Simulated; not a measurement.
**H4O2SiZn: a short trajectory**

Aim: follow H4O2SiZn for 30 steps with a Langevin thermostat (300 K) and see how far bonds stretch and how energy moves between motion and potential.

Method: revPBE/6-31G* with D3(BJ) dispersion; program: unnamed code, Gaussian basis.

**1. The geometry**

The structure was relaxed beforehand with PBE0-D4 in a triple-zeta def2 set.

SMILES `[OH][Zn][O][SiH3]`, 8 atoms, charge 0, spin multiplicity 1.

Atoms are counted from 1 here; the program's logs count them from 0.

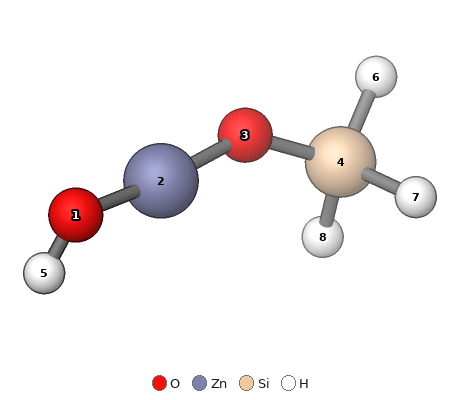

The structure; oxygen red, zinc blue, silicon light orange, hydrogen white; atoms are numbered from 1 in the order of the file.

**2. The run**

Input file in.yaml:

```yaml
crystal:
  periodic: [false, false, false]
  atoms:
    - {symbol: O, position_ang: [0.888625, 2.399323, -2.014302]}
    - {symbol: Zn, position_ang: [0.536245, 1.249397, -0.726569]}
    - {symbol: O, position_ang: [0.164025, 0.244974, 0.663004]}
    - {symbol: Si, position_ang: [-0.555054, -1.142010, 1.103113]}
    - {symbol: H, position_ang: [1.325606, 2.028161, -2.782851]}
    - {symbol: H, position_ang: [-0.536935, -1.254440, 2.585608]}
    - {symbol: H, position_ang: [-1.972309, -1.198808, 0.640064]}
    - {symbol: H, position_ang: [0.149796, -2.326577, 0.531932]}
basis:
  gaussian: {orbitals: "6-31G*"}
hamiltonian: {xc: {name: revPBE}, dispersion: d3bj}
md: {timestep: 1 fs, n_steps: 30, ensemble: nvt_langevin, temperature: 300, initial_velocities: maxwell_boltzmann, friction: 0.01, seed: 625}
```

On the command line:

```
dft run in.yaml --threads 4 --pin off --events-out ev --progress --plain --max-ram 10444MiB
```

Standard output:

```text
Functional definition: revPBE
  name "revPBE"
  cite "Zhang & Yang, Phys. Rev. Lett. 80, 890 (1998) doi:10.1103/PhysRevLett.80.890"
  cite "Perdew, Burke & Ernzerhof, Phys. Rev. Lett. 77, 3865 (1996) doi:10.1103/PhysRevLett.77.3865"
  parameter kappa = 1.245
  parameter beta = 0.06672455060314922
  exchange = pbe_x(kappa = kappa, mu = beta*pi^2/3)
  correlation = pbe_c(beta = beta)
1042 factors; their error is unknown
mean field evaluation 1: about -60426.8964 eV, gradient 9.9e1 eV
mean field evaluation 2: about -60302.8052 eV, gradient 2.4e2 eV
mean field evaluation 4: about -60441.1101 eV, gradient 3.4e1 eV
mean field evaluation 8: about -60442.5507 eV, gradient 7.5e-2 eV
mean field evaluation 16: about -60442.4973 eV, gradient 4.5e-5 eV
mean field -60442.49734880 eV, -2221.2208081723 hartree, gradient 4.5e-5 eV, S^2 0.000000; 0 other end points of the search recorded, 0 dependent functions left out
the calculation of the forces begins
reference -60442.49741075 eV, -2221.2208104489 hartree; 32, 32 occupied and 61, 61 virtual orbitals, 1042 factors
md step     0: t =     0.00 fs  T =   262.5 K  F+E_penalty+E_count = -60442.81386316 eV  E_kin = 0.271446 eV  (26 SCF iters)
these checks for a lower state are left out or cut short: starts, cluster_reference, orbital_swaps, neighbouring_geometries, increment
1042 factors; their error is unknown
mean field -60442.46179838 eV, -2221.2195017185 hartree, gradient 4.6e-5 eV, S^2 0.000000; 0 other end points of the search recorded, 0 dependent functions left out
the calculation of the forces begins
reference -60442.46186038 eV, -2221.2195039968 hartree; 32, 32 occupied and 61, 61 virtual orbitals, 1042 factors
md step     1: t =     1.00 fs  T =   224.7 K  F+E_penalty+E_count = -60442.77886446 eV  E_kin = 0.232313 eV  (27 SCF iters, 3 dispersion substeps)
these checks for a lower state are left out or cut short: starts, cluster_reference, orbital_swaps, neighbouring_geometries, increment
1042 factors; their error is unknown
mean field -60442.44676980 eV, -2221.2189494283 hartree, gradient 4.6e-5 eV, S^2 0.000000; 0 other end points of the search recorded, 0 dependent functions left out
the calculation of the forces begins
reference -60442.44683176 eV, -2221.2189517052 hartree; 32, 32 occupied and 61, 61 virtual orbitals, 1042 factors
md step     2: t =     2.00 fs  T =   196.9 K  F+E_penalty+E_count = -60442.76409171 eV  E_kin = 0.203605 eV  (26 SCF iters, 3 dispersion substeps)
[... from here on, the SCF cycles and remarks between the steps are left out ...]
md step     3: t =     3.00 fs  T =   223.2 K  F+E_penalty+E_count = -60442.77182966 eV  E_kin = 0.230847 eV  (26 SCF iters, 3 dispersion substeps)
md step     4: t =     4.00 fs  T =   217.2 K  F+E_penalty+E_count = -60442.75920185 eV  E_kin = 0.224640 eV  (26 SCF iters, 3 dispersion substeps)
md step     5: t =     5.00 fs  T =   186.4 K  F+E_penalty+E_count = -60442.72886831 eV  E_kin = 0.192703 eV  (26 SCF iters, 3 dispersion substeps)
md step     6: t =     6.00 fs  T =   160.4 K  F+E_penalty+E_count = -60442.70715366 eV  E_kin = 0.165840 eV  (26 SCF iters, 3 dispersion substeps)
md step     7: t =     7.00 fs  T =   125.8 K  F+E_penalty+E_count = -60442.69845028 eV  E_kin = 0.130054 eV  (27 SCF iters, 3 dispersion substeps)
md step     8: t =     8.00 fs  T =   115.6 K  F+E_penalty+E_count = -60442.69229563 eV  E_kin = 0.119531 eV  (27 SCF iters, 3 dispersion substeps)
md step     9: t =     9.00 fs  T =   104.4 K  F+E_penalty+E_count = -60442.67627500 eV  E_kin = 0.107913 eV  (27 SCF iters, 3 dispersion substeps)
md step    10: t =    10.00 fs  T =    85.4 K  F+E_penalty+E_count = -60442.65963549 eV  E_kin = 0.088361 eV  (27 SCF iters, 3 dispersion substeps)
md step    11: t =    11.00 fs  T =    95.2 K  F+E_penalty+E_count = -60442.67586270 eV  E_kin = 0.098449 eV  (26 SCF iters, 3 dispersion substeps)
md step    12: t =    12.00 fs  T =   103.6 K  F+E_penalty+E_count = -60442.70685876 eV  E_kin = 0.107130 eV  (27 SCF iters, 3 dispersion substeps)
md step    13: t =    13.00 fs  T =   123.7 K  F+E_penalty+E_count = -60442.72256735 eV  E_kin = 0.127933 eV  (26 SCF iters, 3 dispersion substeps)
md step    14: t =    14.00 fs  T =   131.0 K  F+E_penalty+E_count = -60442.73177491 eV  E_kin = 0.135423 eV  (26 SCF iters, 3 dispersion substeps)
md step    15: t =    15.00 fs  T =   155.9 K  F+E_penalty+E_count = -60442.75209921 eV  E_kin = 0.161184 eV  (27 SCF iters, 3 dispersion substeps)
md step    16: t =    16.00 fs  T =   176.0 K  F+E_penalty+E_count = -60442.77419199 eV  E_kin = 0.181995 eV  (27 SCF iters, 3 dispersion substeps)
md step    17: t =    17.00 fs  T =   189.6 K  F+E_penalty+E_count = -60442.77737488 eV  E_kin = 0.196100 eV  (27 SCF iters, 3 dispersion substeps)
md step    18: t =    18.00 fs  T =   156.7 K  F+E_penalty+E_count = -60442.76092356 eV  E_kin = 0.162003 eV  (26 SCF iters, 3 dispersion substeps)
md step    19: t =    19.00 fs  T =   162.6 K  F+E_penalty+E_count = -60442.75922384 eV  E_kin = 0.168122 eV  (27 SCF iters, 3 dispersion substeps)
md step    20: t =    20.00 fs  T =   185.7 K  F+E_penalty+E_count = -60442.78982894 eV  E_kin = 0.192075 eV  (27 SCF iters, 3 dispersion substeps)
md step    21: t =    21.00 fs  T =   206.2 K  F+E_penalty+E_count = -60442.81385131 eV  E_kin = 0.213211 eV  (26 SCF iters, 3 dispersion substeps)
md step    22: t =    22.00 fs  T =   226.2 K  F+E_penalty+E_count = -60442.81044603 eV  E_kin = 0.233873 eV  (27 SCF iters, 3 dispersion substeps)
md step    23: t =    23.00 fs  T =   199.9 K  F+E_penalty+E_count = -60442.79148184 eV  E_kin = 0.206710 eV  (27 SCF iters, 3 dispersion substeps)
md step    24: t =    24.00 fs  T =   175.3 K  F+E_penalty+E_count = -60442.77582457 eV  E_kin = 0.181274 eV  (27 SCF iters, 3 dispersion substeps)
md step    25: t =    25.00 fs  T =   184.3 K  F+E_penalty+E_count = -60442.76188338 eV  E_kin = 0.190561 eV  (27 SCF iters, 3 dispersion substeps)
md step    26: t =    26.00 fs  T =   183.0 K  F+E_penalty+E_count = -60442.73750975 eV  E_kin = 0.189280 eV  (27 SCF iters, 3 dispersion substeps)
md step    27: t =    27.00 fs  T =   149.7 K  F+E_penalty+E_count = -60442.71114592 eV  E_kin = 0.154803 eV  (27 SCF iters, 3 dispersion substeps)
md step    28: t =    28.00 fs  T =   167.1 K  F+E_penalty+E_count = -60442.71230534 eV  E_kin = 0.172832 eV  (26 SCF iters, 3 dispersion substeps)
md step    29: t =    29.00 fs  T =   196.3 K  F+E_penalty+E_count = -60442.73870894 eV  E_kin = 0.203024 eV  (26 SCF iters, 3 dispersion substeps)
these checks for a lower state are left out or cut short: starts, cluster_reference, orbital_swaps, neighbouring_geometries, increment
1042 factors; their error is unknown
mean field -60442.43592522 eV, -2221.2185508972 hartree, gradient 5.6e-5 eV, S^2 0.000000; 0 other end points of the search recorded, 0 dependent functions left out
the calculation of the forces begins
reference -60442.43598742 eV, -2221.2185531832 hartree; 32, 32 occupied and 61, 61 virtual orbitals, 1042 factors
1042 factors; their error is unknown
mean field evaluation 192: about -60442.4876 eV, gradient 5.2e-1 eV
mean field -60442.43592522 eV, -2221.2185508972 hartree, gradient 5.6e-5 eV, S^2 0.000000; 1 other end points of the search recorded, 0 dependent functions left out
the calculation of the forces begins
reference -60442.43598742 eV, -2221.2185531832 hartree; 32, 32 occupied and 61, 61 virtual orbitals, 1042 factors
md step    30: t =    30.00 fs  T =   219.6 K  F+E_penalty+E_count = -60442.74812231 eV  E_kin = 0.227033 eV  (27 SCF iters, 3 dispersion substeps)
Total energy: -60442.74818451 eV, -2221.2300262147 hartree
Atom 0 at     0.928652     2.411339    -2.011231 Å, force     0.062756    -0.397340    -0.167916 eV/Å
Atom 1 at     0.510971     1.250290    -0.742438 Å, force    -0.062293    -0.307447     0.301930 eV/Å
Atom 2 at     0.152600     0.271247     0.704041 Å, force    -0.087195     0.577311    -0.817857 eV/Å
Atom 3 at    -0.519595    -1.195719     1.069555 Å, force    -0.238101    -0.517140     0.761095 eV/Å
Atom 4 at     1.258058     1.948456    -2.820042 Å, force    -0.150357     0.232433     0.366579 eV/Å
Atom 5 at    -0.883225    -1.134672     2.534549 Å, force     0.153770    -0.050768    -0.044470 eV/Å
Atom 6 at    -1.848686    -1.687994     0.473309 Å, force     0.456867     0.422392    -0.313759 eV/Å
Atom 7 at     0.497355    -2.299073     0.870971 Å, force    -0.135448     0.040560    -0.085602 eV/Å
Dipole moment:     0.108446    -0.095891    -0.440802 e Å
```

It took 22 s on 4 threads of Arm Neoverse V2, shared host.

**3. Frames and traces**

Every 2 steps, with energies from the start:

| time (fs) | T (K) | potential (meV) | Si4–H8 (Å) |
| --- | --- | --- | --- |
| 0.0 | 262 | 0.0 | 1.492 |
| 2.0 | 197 | 49.8 | 1.465 |
| 4.0 | 217 | 54.7 | 1.470 |
| 6.0 | 160 | 106.7 | 1.500 |
| 8.0 | 116 | 121.6 | 1.539 |
| 10.0 | 85 | 154.2 | 1.560 |
| 12.0 | 104 | 107.0 | 1.556 |
| 14.0 | 131 | 82.1 | 1.527 |
| 16.0 | 176 | 39.7 | 1.485 |
| 18.0 | 157 | 52.9 | 1.454 |
| 20.0 | 186 | 24.0 | 1.460 |
| 22.0 | 226 | 3.4 | 1.504 |
| 24.0 | 175 | 38.0 | 1.556 |
| 26.0 | 183 | 76.4 | 1.583 |
| 28.0 | 167 | 101.6 | 1.565 |
| 30.0 | 220 | 65.7 | 1.514 |

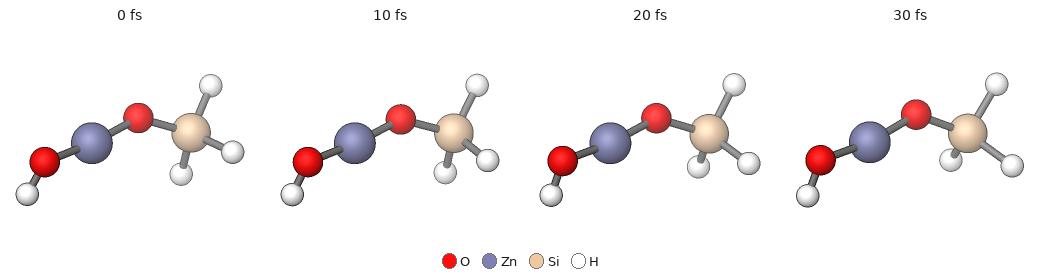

Four frames; sticks are those of the first frame.

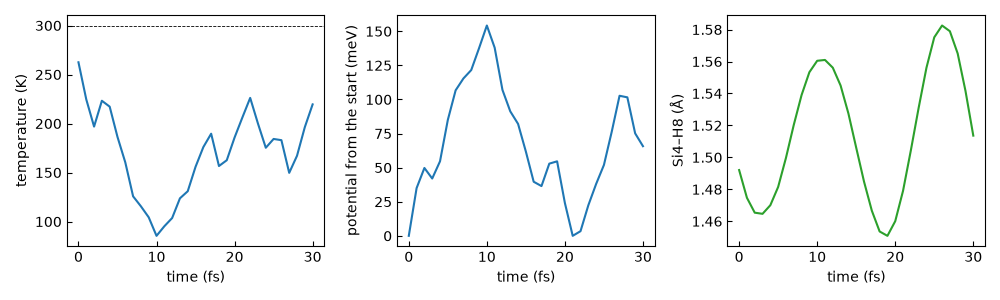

Temperature (the set value dashed), potential energy and the bond that swings most.

Positions (Å) and forces (eV/Å) at 30.0 fs:

```xyz
8

O     0.929    2.411   -2.011    0.063   -0.397   -0.168
Zn    0.511    1.250   -0.742   -0.062   -0.307    0.302
O     0.153    0.271    0.704   -0.087    0.577   -0.818
Si   -0.520   -1.196    1.070   -0.238   -0.517    0.761
H     1.258    1.948   -2.820   -0.150    0.232    0.367
H    -0.883   -1.135    2.535    0.154   -0.051   -0.044
H    -1.849   -1.688    0.473    0.457    0.422   -0.314
H     0.497   -2.299    0.871   -0.135    0.041   -0.086
```

**4. Outcome**

| quantity | value |
| --- | --- |
| length | 30 steps of 1.0 fs |
| temperature, first and last frame | 262, 220 K |
| temperature, second half | mean 183 K, from 150 to 226 K |
| swing of the potential | 154 meV |
| range of Si4–H8 | 1.451 to 1.583 Å |

The temperature starts at 262 K and ranges from 85 to 262 K; in so small a system it swings widely. The first value differs from the one set because the log counts other degrees of freedom than the draw of velocities did. Si4–H8 swings most, by 0.13 Å; no bond breaks. A run of 30 fs gives no averages.
